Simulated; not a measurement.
# ZrO2 (Cubic zirconia, Fm-3m): from the cell to its phonons, part 3 of 3

How does ZrO2 (Cubic zirconia, Fm-3m) vibrate, and is this structure a minimum?

DFT LDA, scalar-relativistic, plane waves, PAW; PAW set soft_1.

So far, highest frequency on the path or at a solved wavevector (cm⁻¹): step 5 (the dispersion) 692. Also lowest frequency on the path (cm⁻¹): step 5 -193. The relaxed cell has a = 5.026 Å (conventional setting).

The database entry behind the starting cell differs from later determinations by our own check (about 0.5 % short), so it need not match the best structure at ambient conditions.

## 6. Finite displacements in a supercell

Finite displacements in a 2×2×2 supercell give force constants from forces alone. They are exact at the wavevectors that the supercell holds, where they check the linear-response result.

input.yaml

```yaml
crystal:
  lattice:
    - [0.0, 2.5132368854, 2.5132368854]
    - [2.5132368854, 0.0, 2.5132368854]
    - [2.5132368854, 2.5132368854, 0.0]
  atoms:
    - { symbol: Zr, position: [0.0, 0.0, 0.0] }
    - { symbol: O, position: [0.25, 0.25, 0.25] }
    - { symbol: O, position: [0.75, 0.75, 0.75] }
kpoints:
  mp_grid: { grid: [8, 8, 8] }
hamiltonian:
  xc: lda
  pseudopotentials: { kind: paw, paw: { folder: soft_1 }, xc_functional: pbe }
scf:
  occupations: { method: fixed }
output:
  eigenvalues: true
phonons:
  method: fd
  supercell: [2, 2, 2]
  temperatures: { t_max: 1000, t_step: 50 }
  qpath:
    path:
      - [[0.0, 0.0, 0.0], [0.5, 0.0, 0.5], [0.625, 0.25, 0.625]]
      - [[0.375, 0.375, 0.75], [0.0, 0.0, 0.0], [0.5, 0.5, 0.5], [0.5, 0.25, 0.75], [0.5, 0.0, 0.5]]
    npoints: 10
  non_analytic_term:
    high_frequency_dielectric_tensor: [[5.8014, 0.0, 0.0], [0.0, 5.8014, 0.0], [0.0, 0.0, 5.8014]]
    born_effective_charges:
      - { species: Zr, tensor: [[5.7433, 0.0, 0.0], [0.0, 5.7433, 0.0], [0.0, 0.0, 5.7433]] }
      - { species: O, tensor: [[-2.8717, 0.0, 0.0], [0.0, -2.8717, 0.0], [0.0, 0.0, -2.8717]] }
      - { species: O, tensor: [[-2.8717, 0.0, 0.0], [0.0, -2.8717, 0.0], [0.0, 0.0, -2.8717]] }
    source: "zone-centre run at this cell"
```

Command:

```bash
dft run input.yaml --threads 8 --pin off --max-ram 16384MiB --backend cpu --events-out ev --progress --plain --runs-dir out
```

Numbers of over 12 decimals in the logs are rounded to 6 here.

Log:

```text
[...]
Crystal: 24 atoms, lattice volume = 253.992 Å³
Basis set: ecut = 420 eV, 4957 PW (Γ)
Bands: 120, of which v1, the nominal top of the filled ones, is band 96 counted from 1 (95 counted from 0)
Symmetry: 384 space group operations
k-points: 8 of 64
[...]
SCF iter   1: F=—  HF=-41548.634259 eV  |F-HF|=—  |Δ(HF+E_count)|=         —  Δρ=5.16e-8  dr2=4.07e-12  ethr=1.00e-12  ⟨swp⟩=3.0  Hψ=2387  notcnv=0
[...]
SCF iter   2: F=-41548.634259 eV  HF=-41548.634259 eV  |F-HF|=1.46e-11  |Δ(HF+E_count)|=    0.00e0  Δρ=2.35e-8  dr2=1.08e-12  ethr=1.00e-12  ⟨swp⟩=3.0  Hψ=2130  notcnv=0
SCF 1 converged in 2 iterations: F = -41548.634259 eV  dr2 = 1.08e-12
[...]
Symmetry: 8 space group operations
k-points: 13 of 64 (time reversal used)
[...]
SCF iter   8: F=-41548.634211 eV  HF=-41548.634211 eV  |F-HF|=1.46e-11  |Δ(HF+E_count)|=    0.00e0  Δρ=3.81e-8  dr2=3.04e-12  ethr=1.00e-12  ⟨swp⟩=5.8  Hψ=6196  notcnv=0
SCF 2 converged in 8 iterations: F = -41548.634211 eV  dr2 = 3.04e-12
[...]
Symmetry: 2 space group operations
k-points: 24 of 64 (time reversal used)
[...]
SCF iter   8: F=-41548.634218 eV  HF=-41548.634218 eV  |F-HF|=7.28e-12  |Δ(HF+E_count)|=    0.00e0  Δρ=1.45e-8  dr2=4.81e-13  ethr=1.00e-12  ⟨swp⟩=5.0  Hψ=11219  notcnv=0
SCF 3 converged in 8 iterations: F = -41548.634218 eV  dr2 = 4.81e-13
[...]
SCF converged after 2 iterations
Free energy (F): -41548.634259 eV
[...]
Internal energy: -41548.634259 eV  (E = F + TS)
E sigma→0 (E₀):  -41548.634259 eV
Fermi energy:    12.358905 eV
[...]
--- Band table (eV; the first three rows and the last of 8) ---
  k-point 0: bands = [... 92 lower, 11.8030, 12.3589, 12.3589, 12.3589, 15.7098, 15.7098, 16.1518, 16.1518, ... 20 higher]
  k-point 1: bands = [... 92 lower, 11.5001, 11.9929, 11.9929, 11.9929, 16.0287, 16.0287, 16.3466, 16.3466, ... 20 higher]
  k-point 2: bands = [... 92 lower, 11.1712, 11.1712, 11.1712, 11.1712, 16.4817, 16.4817, 16.4817, 16.4817, ... 20 higher]
  k-point 7: bands = [... 92 lower, 11.8136, 11.8136, 11.8136, 11.8136, 16.3442, 16.3442, 16.3442, 16.3442, ... 20 higher]
--- Phonons: 2 displaced members + reference (amplitude 0.0025 Å, Σ member SCF iterations 16) ---
  symmetry images taken by strict's conditions (phonons.symmetry_images: auto; settled by a core's charge or kinetic-energy density on sites where symmetry forbids the force that would show it, while other sites can bear one)
  ASR residual: 2.072e-4 → 0.000e0 eV/Å²; symmetrization residual: 1.675e-5 eV/Å²
  largest component of a force at the reference: 2.3e-18 eV/Å
  ASR residual per site (eV/Å²): 1.55e-4 2.07e-4 2.07e-4
  Γ frequencies (cm⁻¹): 0.00 0.00 0.00 262.42 262.42 262.42 580.31 580.31 580.31
[...]
```

Elapsed: 13 s, on 8 threads of Arm Neoverse V2, shared host; peak memory 1.5 GiB.

Numbers from this step:

```
atoms in the supercell               : 24
sum-rule residual before enforcement : 2.07e-4 eV/Å²
```

Interpolated from a 2×2×2 supercell, rough between the solved points, with the LO-TO term (at Γ the limit along the path; where Γ stands inside the path, tables give the limit on arrival). Phonon branches along the path, in cm⁻¹:

```tsv
point	branch 1	branch 2	branch 3	branch 4	branch 5	branch 6	branch 7	branch 8	branch 9
Γ	0	0	0	262	262	580	580	580	664
X	-193	138	138	319	319	359	562	562	692
U	82	141	205	303	350	364	545	577	661
jump to K	82	141	205	303	350	364	545	577	661
Γ	0	0	0	262	262	580	580	580	664
L	126	126	267	408	408	515	515	515	594
W	142	194	204	261	261	472	472	630	633
X	-193	138	138	319	319	359	562	562	692
```

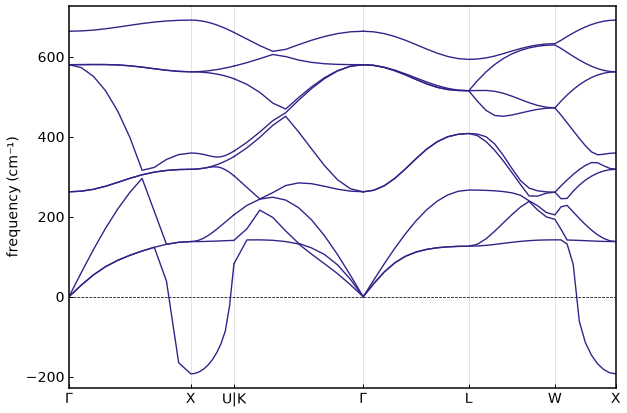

Phonon branches along the path.

The phonon density of states has structure finer than the step of the table below, so its rows give means over 50 cm⁻¹, whole bins alone (the curve runs from -195 to 695 cm⁻¹). Peaks (cm⁻¹: height): 135.0: 0.0533, 265.0: 0.0237, 575.0: 0.0325.

Tetrahedra on a 22×22×22 mesh, mean over bins of 10 cm-1. Interpolated from a 2×2×2 supercell, rough between the solved points. Table of phonon density of states by wavenumber; means over each step:

```tsv
wavenumber (cm⁻¹)	phonon density of states (1/cm⁻¹/cell)
-150	3.9e-4
-100	3.3e-4
-50	2.4e-4
0	2.9e-4
50	0.00111
100	0.00968
150	0.0238
200	0.0110
250	0.0163
300	0.0204
350	0.0134
400	0.0112
450	0.00872
500	0.0111
550	0.0167
600	0.0206
650	0.0129
```

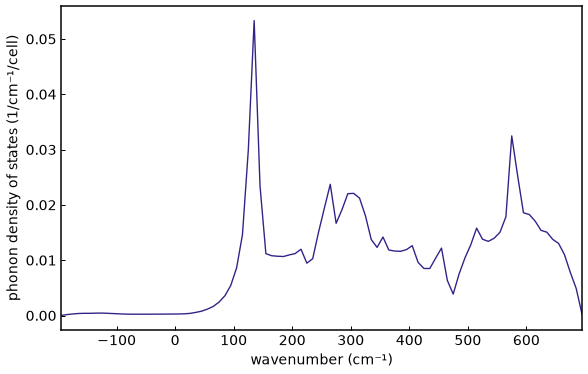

Phonon density of states against wavenumber.

At Γ the two methods differ by at most 0.0 cm⁻¹.

## 7. Summary of results

| Quantity | Value |
| --- | --- |
| space group after relaxation (within 0.01 Å) | Fm-3m |
| volume per atom | 10.6 Å³ |
| gap on the k-mesh | 3.35 eV |
| highest optical mode at the zone centre (no LO-TO term) | 580 cm⁻¹ |
| top of the zone-centre spectrum with the field | 664 cm⁻¹ |
| lowest optical zone-centre mode | 262 cm⁻¹ |
| mean high-frequency dielectric constant | 5.80 |
| mean static dielectric constant | 37.1 |
| largest Born charge (third of the trace) | 5.74 e |
| lowest mode on the q mesh (acoustic modes at Γ apart) | -193 cm⁻¹ |
| highest frequency on the path or at a solved wavevector | 692 cm⁻¹ |
| imaginary modes on the 4×4×4 q mesh | yes |

What this shows: Modes are clearly imaginary (beyond 10i cm⁻¹) at 1 of the 8 irreducible wavevectors, most at q = (0, -0.5, -0.5) (193.0i cm⁻¹), so this structure is not a minimum of the energy. Without the field, the optical modes at Γ span 262 to 580 cm⁻¹. The highest mode in this list at Γ, 580.3 cm⁻¹, is mostly motion of O (100 % of the kinetic energy). With the macroscopic field of the longitudinal modes the top of the zone-centre spectrum lies at 664 cm⁻¹, against 580 cm⁻¹ without it. Lattice motion raises the mean dielectric constant from 5.801 to 37.14. The strongest infrared line is at 262 cm⁻¹. Finite displacements and linear response differ by 0.0 cm⁻¹ in the highest zone-centre mode. The program warns that the interpolation holds no quadrupole term, so branches close to Γ can be off in this crystal. The PAW files were made for PBE and serve the other functionals too. These are harmonic frequencies at zero temperature: anharmonic shifts, linewidths and thermal expansion are left out.

[Logs are printed without paths, hosts, clocks, repeated set-up lines and the standing remarks that a program may print on its own settings, such as how far it seeks lower states.]

[Hosts, paths, dates, database ids (printed as entryN), source tags and the programs' standing remarks are cut or masked in the printed files.]
